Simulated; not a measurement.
**ZnSe: a line through an energy map**

How does the energy of ZnSe (F-43m, No. 216; 2 atoms in the cell) vary with equal normal strain along x, y and z, at amplitude of mode 4 (195 cm⁻¹) = −0.085 Å?

Computed with an electronic-structure code (DFT PBE, scalar-relativistic, plane waves, PAW, unless a step's input says otherwise).

11 further runs of the same task are left out: 11 set aside as unsound or not needed.

## (1) The system as given

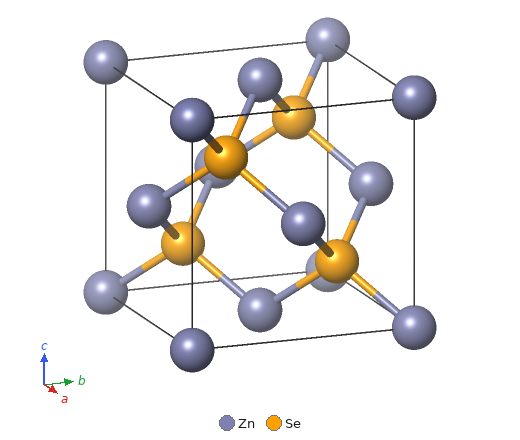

Start, viewed slightly off an axis; zinc blue, selenium orange. Atoms on the faces are drawn again on the opposite ones. The cell drawn here is the conventional one.

Structure file:

```
Zn Se
1.0
     0.00000    2.86583    2.86583
     2.86583    0.00000    2.86583
     2.86583    2.86583    0.00000
Zn Se
1 1
Direct
  0.00000 0.00000 0.00000
  0.75000 0.75000 0.75000
```

It is the result of an earlier relaxation at this level (volume 23.54 Å³/atom; gap on the mesh: 1.15 eV).

## (2) What is varied

The energy is mapped over a normal mode and a strain (zone-centre modes of the cell shown).

First coordinate, amplitude of mode 4 (195 cm⁻¹), largest displacement in the unstrained cell: 11 values from −0.085 Å. Second coordinate, equal normal strain along x, y and z: 7 values from −2.50 %.

Nothing else is relaxed (the pattern is fixed in fractional coordinates). Energies count from the relaxed high-symmetry cell. Points are written as (first, second).

The modes come from a phonon run on the reference cell, made beforehand.

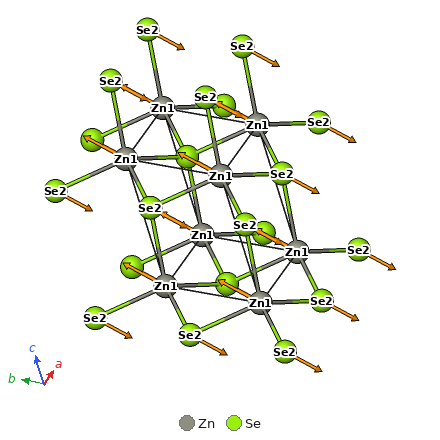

The reference structure; orange arrows give the pattern of the mode.

The patterns, per unit of each coordinate (Å):

```
atom      x1     y1     z1
 Zn1   1.000  0.000  0.000
 Se2  -0.828  0.000  0.000
```

## (3) The run at (−0.085 Å, −1.67 %)

The input, input.yaml:

```yaml
crystal:
  lattice:
    - [0.0, 2.8179736978, 2.8179736978]
    - [2.8179736978, 0.0, 2.8179736978]
    - [2.8179736978, 2.8179736978, 0.0]
  atoms:
    - { symbol: Zn, position: [0.0148298936, -0.0148298936, -0.0148298936] }
    - { symbol: Se, position: [0.7377223482, 0.7622776518, 0.7622776518] }
basis:
  ecutwfc: 520.0
kpoints:
  mp_grid: { grid: [8, 8, 8] }
hamiltonian:
  xc: pbe
  pseudopotentials: { kind: paw, paw: { folder: soft_1 } }
scf:
  occupations: { method: gaussian, width: 0.05 }
output:
  forces: true
  stress: true
  eigenvalues: true
```

Run with:

```sh
$ dft run input.yaml --threads 1 --pin off --max-ram 2048MiB --backend cpu --events-out ev --progress --plain --runs-dir out
```

The log of the run (excerpt; [...] marks lines left out):

```text
Warning: RAYON_NUM_THREADS=1 ignored (pool sized by the plan → 1); use --threads N
[...]
Pseudopotentials: kind: paw
Pseudopotential: Zn, paw, valence charge 12, recommended cutoff 420 eV (normal), <dir>
Pseudopotential: Se, paw, valence charge 16, recommended cutoff 420 eV (normal), <dir>
Functional definition: PBE
[...]
Crystal: 2 atoms, lattice volume = 44.755 Å³
Basis set: ecut = 520 eV, 1243 PW (Γ), exchange–correlation on 60×60×60 points (8 copies of the dense FFT grid, shifted against one another)
Bands: 18, of which v1, the nominal top of the filled ones, is band 14 counted from 1 (13 counted from 0)
Symmetry: 4 space group operations
Space group: Imm2 (ITA 44), of the structure as read, at distance tolerance 3.6e-5 Å
k-points: 95 of 512 (time reversal used)
[...]
SCF iter   1: F=—  HF=-8789.788071 eV  |F-HF|=—  |Δ(HF+E_count)|=         —  Δρ=6.22e-2  dr2=1.04e0  ethr=3.10e-3  ⟨swp⟩=6.0  Hψ=9609  notcnv=0
[...]
SCF iter   8: F=-8789.460325 eV  HF=-8789.460325 eV  |F-HF|=5.78e-8  |Δ(HF+E_count)|=   1.93e-7  Δρ=1.62e-5  dr2=6.33e-8  ethr=3.57e-10  ⟨swp⟩=3.1  Hψ=7967  notcnv=0
[...]
SCF converged after 8 iterations
Free energy (F): -8789.460325 eV
[...]
E sigma→0 (E₀):  -8789.460325 eV
Fermi energy:    7.514534 eV
[...]
--- Forces (eV/Å), atoms counted from 1 ---
  atom   1  Zn     0.89663178     0.00000000     0.00000000
  atom   2  Se    -0.89665915    -0.00000000     0.00000000
[...]
--- Stress (GPa, compression-positive) ---
        3.451620      -0.000000      -0.000000
        0.000000       4.160302       3.504204
       -0.000000       3.504204       4.160302
  P = ⅓ Tr σ = 3.9241 GPa (39.241 kbar)
--- Band table (eV; the first three rows and the last of 95) ---
  k-point 0: bands = ["-40.1372", "-40.1370", "-40.1204", "-40.1112", "-40.1080", "-6.6304", "0.0363", "0.1234", "0.2116", "0.5081", "0.5156", "6.5519", "6.7954", "6.8944", "8.1347", "12.5148", "12.5579", "12.7565"]
[...]
```

Wall time 11 s (1 thread of Intel Xeon Platinum 8259CL at 2.50GHz (Skylake/Cascade Lake), shared host); peak memory 0.46 GiB.

That is 92 meV from the zero.

## (4) Grid point (−0.085 Å, 0.00 %)

input.yaml: that of step 3 with these lines changed.

```diff
@@ -2,5 +2,5 @@
   lattice:
-    - [0.0, 2.8179736978, 2.8179736978]
-    - [2.8179736978, 0.0, 2.8179736978]
-    - [2.8179736978, 2.8179736978, 0.0]
+    - [0.0, 2.8658331108, 2.8658331108]
+    - [2.8658331108, 0.0, 2.8658331108]
+    - [2.8658331108, 2.8658331108, 0.0]
   atoms:
```

Run with:

```sh
$ dft run input.yaml --threads 1 --pin off --max-ram 2048MiB --backend cpu --events-out ev --progress --plain --runs-dir out
```

The log of the run (excerpt; [...] marks lines left out):

```text
Warning: RAYON_NUM_THREADS=1 ignored (pool sized by the plan → 1); use --threads N
[...]
Pseudopotentials: kind: paw
Pseudopotential: Zn, paw, valence charge 12, recommended cutoff 420 eV (normal), <dir>
Pseudopotential: Se, paw, valence charge 16, recommended cutoff 420 eV (normal), <dir>
Functional definition: PBE
[...]
Crystal: 2 atoms, lattice volume = 47.074 Å³
Basis set: ecut = 520 eV, 1243 PW (Γ), exchange–correlation on 64×64×64 points (8 copies of the dense FFT grid, shifted against one another)
Bands: 18, of which v1, the nominal top of the filled ones, is band 14 counted from 1 (13 counted from 0)
Symmetry: 4 space group operations
Space group: Imm2 (ITA 44), of the structure as read, at distance tolerance 3.6e-5 Å
k-points: 95 of 512 (time reversal used)
[...]
SCF iter   1: F=—  HF=-8789.833185 eV  |F-HF|=—  |Δ(HF+E_count)|=         —  Δρ=6.16e-2  dr2=1.08e0  ethr=3.10e-3  ⟨swp⟩=6.0  Hψ=9509  notcnv=0
[...]
SCF iter   8: F=-8789.492097 eV  HF=-8789.492097 eV  |F-HF|=6.83e-8  |Δ(HF+E_count)|=   1.99e-7  Δρ=1.74e-5  dr2=7.62e-8  ethr=3.57e-10  ⟨swp⟩=3.2  Hψ=8217  notcnv=0
[...]
SCF converged after 8 iterations
Free energy (F): -8789.492097 eV
[...]
E sigma→0 (E₀):  -8789.492097 eV
Fermi energy:    6.744007 eV
[...]
--- Forces (eV/Å), atoms counted from 1 ---
  atom   1  Zn     0.76644292     0.00000000     0.00000000
  atom   2  Se    -0.76646873    -0.00000000     0.00000000
[...]
--- Stress (GPa, compression-positive) ---
        0.270385       0.000000      -0.000000
        0.000000       0.786816       2.469698
       -0.000000       2.469698       0.786816
  P = ⅓ Tr σ = 0.6147 GPa (6.147 kbar)
--- Band table (eV; the first three rows and the last of 95) ---
  k-point 0: bands = ["-40.7071", "-40.7069", "-40.6907", "-40.6804", "-40.6775", "-6.9823", "-0.4497", "-0.3707", "-0.2949", "-0.0328", "-0.0278", "5.8768", "6.1191", "6.2267", "7.2613", "11.8527", "11.8954", "12.0951"]
[...]
```

Wall time 11 s (1 thread of Intel Xeon Platinum 8259CL at 2.50GHz (Skylake/Cascade Lake), shared host); peak memory 0.48 GiB.

On the map this point reads 60 meV.

## (5) Grid point (−0.085 Å, 0.83 %)

input.yaml: that of step 4 with these lines changed.

```diff
@@ -2,5 +2,5 @@
   lattice:
-    - [0.0, 2.8658331108, 2.8658331108]
-    - [2.8658331108, 0.0, 2.8658331108]
-    - [2.8658331108, 2.8658331108, 0.0]
+    - [0.0, 2.8896195256, 2.8896195256]
+    - [2.8896195256, 0.0, 2.8896195256]
+    - [2.8896195256, 2.8896195256, 0.0]
   atoms:
```

Run with:

```sh
$ dft run input.yaml --threads 1 --pin off --max-ram 2048MiB --backend cpu --events-out ev --progress --plain --runs-dir out
```

The log of the run (excerpt; [...] marks lines left out):

```text
Warning: RAYON_NUM_THREADS=1 ignored (pool sized by the plan → 1); use --threads N
[...]
Pseudopotentials: kind: paw
Pseudopotential: Zn, paw, valence charge 12, recommended cutoff 420 eV (normal), <dir>
Pseudopotential: Se, paw, valence charge 16, recommended cutoff 420 eV (normal), <dir>
Functional definition: PBE
[...]
Crystal: 2 atoms, lattice volume = 48.256 Å³
Basis set: ecut = 520 eV, 1291 PW (Γ), exchange–correlation on 64×64×64 points (8 copies of the dense FFT grid, shifted against one another)
Bands: 18, of which v1, the nominal top of the filled ones, is band 14 counted from 1 (13 counted from 0)
Symmetry: 4 space group operations
Space group: Imm2 (ITA 44), of the structure as read, at distance tolerance 3.6e-5 Å
k-points: 95 of 512 (time reversal used)
[...]
SCF iter   1: F=—  HF=-8789.838888 eV  |F-HF|=—  |Δ(HF+E_count)|=         —  Δρ=6.13e-2  dr2=1.10e0  ethr=3.10e-3  ⟨swp⟩=6.0  Hψ=9528  notcnv=0
[...]
SCF iter   8: F=-8789.491456 eV  HF=-8789.491456 eV  |F-HF|=6.23e-8  |Δ(HF+E_count)|=   1.50e-7  Δρ=1.63e-5  dr2=6.91e-8  ethr=3.57e-10  ⟨swp⟩=3.6  Hψ=8997  notcnv=0
[...]
SCF converged after 8 iterations
Free energy (F): -8789.491456 eV
[...]
E sigma→0 (E₀):  -8789.491456 eV
Fermi energy:    6.381291 eV
[...]
--- Forces (eV/Å), atoms counted from 1 ---
  atom   1  Zn     0.70754967     0.00000000     0.00000000
  atom   2  Se    -0.70757377    -0.00000000     0.00000000
[...]
--- Stress (GPa, compression-positive) ---
       -1.045591       0.000000      -0.000000
        0.000000      -0.612123       2.026019
       -0.000000       2.026019      -0.612123
  P = ⅓ Tr σ = -0.7566 GPa (-7.566 kbar)
--- Band table (eV; the first three rows and the last of 95) ---
  k-point 0: bands = ["-40.9773", "-40.9769", "-40.9608", "-40.9501", "-40.9473", "-7.1509", "-0.6839", "-0.6089", "-0.5389", "-0.2925", "-0.2886", "5.5597", "5.8010", "5.9128", "6.8498", "11.5385", "11.5811", "11.7812"]
[...]
```

Wall time 12 s (1 thread of Intel Xeon Platinum 8259CL at 2.50GHz (Skylake/Cascade Lake), shared host); peak memory 0.47 GiB.

That is 61 meV from the zero.

## (6) Grid point (−0.085 Å, 1.67 %)

input.yaml: that of step 5 with these lines changed.

```diff
@@ -2,5 +2,5 @@
   lattice:
-    - [0.0, 2.8896195256, 2.8896195256]
-    - [2.8896195256, 0.0, 2.8896195256]
-    - [2.8896195256, 2.8896195256, 0.0]
+    - [0.0, 2.9136925238, 2.9136925238]
+    - [2.9136925238, 0.0, 2.9136925238]
+    - [2.9136925238, 2.9136925238, 0.0]
   atoms:
@@ -21 +21,5 @@
   eigenvalues: true
+  write_density: true
+  write_potential: true
+  elf: true
+  volumetric_format: npy
```

Run with:

```sh
$ dft run input.yaml --threads 1 --pin off --max-ram 2048MiB --backend cpu --events-out ev --progress --plain --runs-dir out
```

The log of the run (excerpt; [...] marks lines left out):

```text
Warning: RAYON_NUM_THREADS=1 ignored (pool sized by the plan → 1); use --threads N
[...]
Pseudopotentials: kind: paw
Pseudopotential: Zn, paw, valence charge 12, recommended cutoff 420 eV (normal), <dir>
Pseudopotential: Se, paw, valence charge 16, recommended cutoff 420 eV (normal), <dir>
Functional definition: PBE
[...]
Crystal: 2 atoms, lattice volume = 49.472 Å³
Basis set: ecut = 520 eV, 1363 PW (Γ), exchange–correlation on 64×64×64 points (8 copies of the dense FFT grid, shifted against one another)
Bands: 18, of which v1, the nominal top of the filled ones, is band 14 counted from 1 (13 counted from 0)
Symmetry: 4 space group operations
Space group: Imm2 (ITA 44), of the structure as read, at distance tolerance 3.7e-5 Å
k-points: 95 of 512 (time reversal used)
[...]
SCF iter   1: F=—  HF=-8789.834452 eV  |F-HF|=—  |Δ(HF+E_count)|=         —  Δρ=6.09e-2  dr2=1.12e0  ethr=3.10e-3  ⟨swp⟩=6.0  Hψ=9418  notcnv=0
[...]
SCF iter   8: F=-8789.480947 eV  HF=-8789.480947 eV  |F-HF|=8.55e-8  |Δ(HF+E_count)|=   1.94e-7  Δρ=1.78e-5  dr2=8.59e-8  ethr=3.57e-10  ⟨swp⟩=6.8  Hψ=12158  notcnv=0
[...]
SCF converged after 8 iterations
Free energy (F): -8789.480947 eV
[...]
E sigma→0 (E₀):  -8789.480947 eV
Fermi energy:    6.027219 eV
[...]
--- Forces (eV/Å), atoms counted from 1 ---
  atom   1  Zn     0.65152617     0.00000000    -0.00000000
  atom   2  Se    -0.65155510    -0.00000000    -0.00000000
[...]
--- Stress (GPa, compression-positive) ---
       -2.221470       0.000000      -0.000000
        0.000000      -1.864393       1.619101
       -0.000000       1.619101      -1.864393
  P = ⅓ Tr σ = -1.9834 GPa (-19.834 kbar)
--- Band table (eV; the first three rows and the last of 95) ---
  k-point 0: bands = ["-41.2425", "-41.2419", "-41.2259", "-41.2148", "-41.2121", "-7.3174", "-0.9162", "-0.8450", "-0.7806", "-0.5494", "-0.5465", "5.2505", "5.4906", "5.6064", "6.4480", "11.2300", "11.2725", "11.4729"]
[...]
```

Run time: 15 s. Hardware: 1 thread of Intel Xeon Platinum 8259CL at 2.50GHz (Skylake/Cascade Lake), shared host; peak memory 0.47 GiB.

Axes a, b and c in the maps are those of this run's conventional cell (a, b, c = 4.121, 4.121, 5.827 Å).

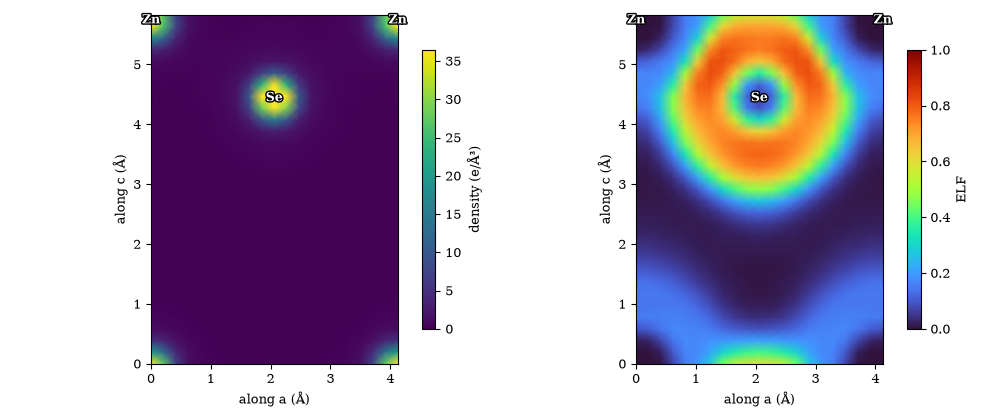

Density (left) and ELF (right) in a lattice plane of the grid's cell (edges 4.12 and 5.83 Å, at 0.000 of the third edge), which holds Zn and Se. Only atoms in the plane are labelled; the density scale stops at 36.46 e/Å³. Both are smooth fields of the valence electrons: close to the nuclei they are not physical.

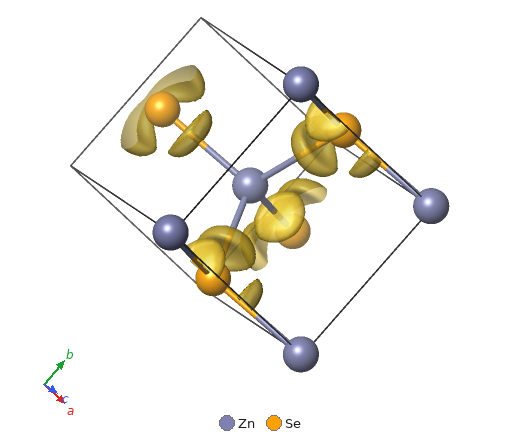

Surface of ELF = 0.78, drawn in one cell.

Outside the cores ELF peaks at 0.84 on the Se–Zn line, 1.0 Å from Se.

That is 71 meV from the zero.

## (7) Grid point (−0.085 Å, 2.50 %)

input.yaml: that of step 6 with these lines changed.

```diff
@@ -2,5 +2,5 @@
   lattice:
-    - [0.0, 2.9136925238, 2.9136925238]
-    - [2.9136925238, 0.0, 2.9136925238]
-    - [2.9136925238, 2.9136925238, 0.0]
+    - [0.0, 2.9374789386, 2.9374789386]
+    - [2.9374789386, 0.0, 2.9374789386]
+    - [2.9374789386, 2.9374789386, 0.0]
   atoms:
@@ -21,5 +21 @@
   eigenvalues: true
-  write_density: true
-  write_potential: true
-  elf: true
-  volumetric_format: npy
```

Run with:

```sh
$ dft run input.yaml --threads 1 --pin off --max-ram 2048MiB --backend cpu --events-out ev --progress --plain --runs-dir out
```

The log of the run (excerpt; [...] marks lines left out):

```text
Warning: RAYON_NUM_THREADS=1 ignored (pool sized by the plan → 1); use --threads N
[...]
Pseudopotentials: kind: paw
Pseudopotential: Zn, paw, valence charge 12, recommended cutoff 420 eV (normal), <dir>
Pseudopotential: Se, paw, valence charge 16, recommended cutoff 420 eV (normal), <dir>
Functional definition: PBE
[...]
Crystal: 2 atoms, lattice volume = 50.694 Å³
Basis set: ecut = 520 eV, 1363 PW (Γ), exchange–correlation on 64×64×64 points (8 copies of the dense FFT grid, shifted against one another)
Bands: 18, of which v1, the nominal top of the filled ones, is band 14 counted from 1 (13 counted from 0)
Symmetry: 4 space group operations
Space group: Imm2 (ITA 44), of the structure as read, at distance tolerance 3.7e-5 Å
k-points: 95 of 512 (time reversal used)
[...]
SCF iter   1: F=—  HF=-8789.820920 eV  |F-HF|=—  |Δ(HF+E_count)|=         —  Δρ=6.06e-2  dr2=1.13e0  ethr=3.10e-3  ⟨swp⟩=5.9  Hψ=9360  notcnv=0
[...]
SCF iter   8: F=-8789.461659 eV  HF=-8789.461659 eV  |F-HF|=8.22e-8  |Δ(HF+E_count)|=   1.95e-7  Δρ=1.76e-5  dr2=8.66e-8  ethr=3.57e-10  ⟨swp⟩=3.4  Hψ=8259  notcnv=0
[...]
SCF converged after 8 iterations
Free energy (F): -8789.461659 eV
[...]
E sigma→0 (E₀):  -8789.461659 eV
Fermi energy:    5.689792 eV
[...]
--- Forces (eV/Å), atoms counted from 1 ---
  atom   1  Zn     0.59949178     0.00000000    -0.00000000
  atom   2  Se    -0.59951798    -0.00000000     0.00000000
[...]
--- Stress (GPa, compression-positive) ---
       -3.244131       0.000000      -0.000000
       -0.000000      -2.955675       1.255060
       -0.000000       1.255060      -2.955675
  P = ⅓ Tr σ = -3.0518 GPa (-30.518 kbar)
--- Band table (eV; the first three rows and the last of 95) ---
  k-point 0: bands = ["-41.4964", "-41.4956", "-41.4797", "-41.4681", "-41.4655", "-7.4782", "-1.1410", "-1.0736", "-1.0146", "-0.7975", "-0.7956", "4.9563", "5.1947", "5.3146", "6.0650", "10.9342", "10.9766", "11.1773"]
[...]
```

It took 13 s on 1 thread of Intel Xeon Platinum 8259CL at 2.50GHz (Skylake/Cascade Lake), shared host; peak memory 0.48 GiB.

Energy on the map's scale: 90 meV.

## (8) What came out

| equal normal strain along x, y and z (%) | step | energy (meV) | slope (meV per %) | pressure (GPa) | band gap on the k-mesh (eV) | largest force on an atom (eV/Å) |
| --- | --- | --- | --- | --- | --- | --- |
| −2.50 | – | 126 | −49 | 5.9 | 1.35 | 0.97 |
| −1.67 | 3 | 92 | −33 | 3.9 | 1.24 | 0.90 |
| −0.83 | – | 70 | −19 | 2.2 | 1.14 | 0.83 |
| 0.00 | 4 | 60 | −5 | 0.6 | 1.03 | 0.77 |
| 0.83 | 5 | 61 | 7 | −0.8 | 0.94 | 0.71 |
| 1.67 | 6 | 71 | 18 | −2.0 | 0.84 | 0.65 |
| 2.50 | 7 | 90 | 28 | −3.1 | 0.75 | 0.60 |

Energies count from the relaxed high-symmetry cell. Rows without a step come from runs not printed here or follow by symmetry. Slopes come from the forces (and the stress, where the cell changes), not from differences of energies.

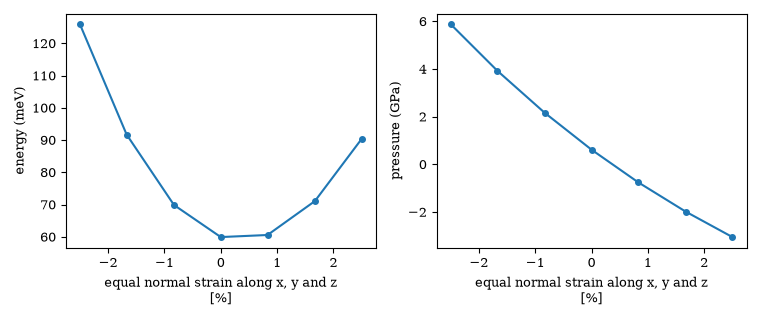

Energy and pressure along the line.

What this shows: The lowest point of the line is at 0.00 %, 60 meV from the zero. Energies and slopes round the minimum, fitted together, put the minimum at 0.361 %, with a curvature of about 15 meV per %². The highest point computed, at −2.50 %, lies 66 meV above the lowest. This is one cut through a surface in two coordinates; the map's lowest point lies off it. A rigid map gives upper bounds: relaxing the other coordinates can only lower a point.

These are semilocal Kohn-Sham gaps, which aren't the measured quantity. Such gaps usually fall short of the measured ones.
